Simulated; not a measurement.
# W on the B site in BP: how the atoms around it move

W on the B site in BP, a crystal with space group F4̄3m: neutral, in a supercell of 54 atoms whose total spin moment was set to 3 μB. The atoms were relaxed with r²SCAN.

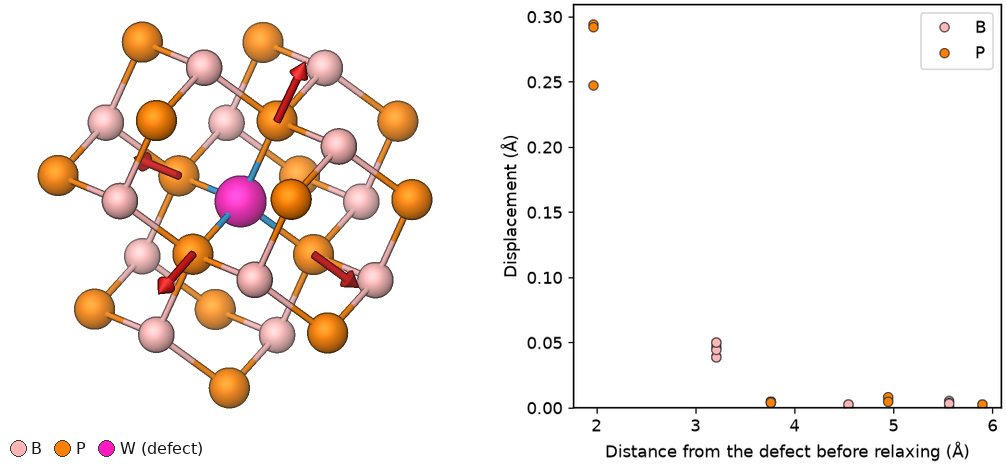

Left: the surroundings of the defect before relaxing, with arrows 5 times as long as the displacements. Right: how far each other atom moves.

The nearest neighbours of the W atom are four P. Their distance from it grows from 1.96 to 2.25 Å on average. The largest displacement of another atom is 0.29 Å; beyond 4.8 Å, half the shortest distance between a defect and its periodic image, no atom moves by more than 0.01 Å.

Cost of the run (relaxation of atoms, r2SCAN, spin-polarised, B26P27W, 54 atoms, k-mesh 2×2×2, cutoff 500 eV): 6.7 min of wall time on 4 threads of Arm Neoverse V1, shared host.
